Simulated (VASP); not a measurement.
# Infrared spectrum of CsCaF₃ from first principles

CsCaF₃ in the cubic space group Pm3̄m, with a = 4.416 Å. The modes were computed with LDA in VASP (8 × 8 × 8 k-points), at the computed lattice constants. Each line is drawn with a width of 10 cm⁻¹, chosen for the plot; the lines are those of transverse modes, and the longitudinal ones of polar modes lie higher.

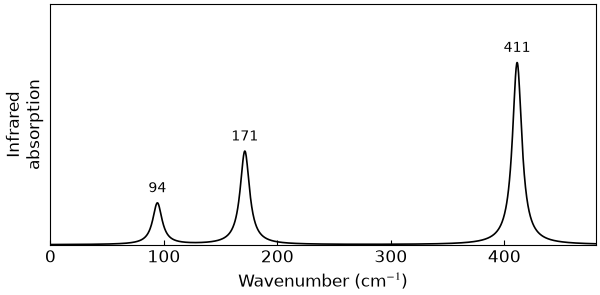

The primitive cell has five atoms, so there are 12 optical modes at the zone centre; they fall on four frequencies. In the infrared spectrum the mode at 411.3 cm⁻¹ is the strongest.

Run time: 3.1 min on 8 MPI ranks of Intel Xeon 6975P-C (Granite Rapids), shared host (VASP, DFPT phonons and dielectric response, LDA, CsCaF3, 5 atoms, k-mesh 8×8×8, cutoff 560 eV).
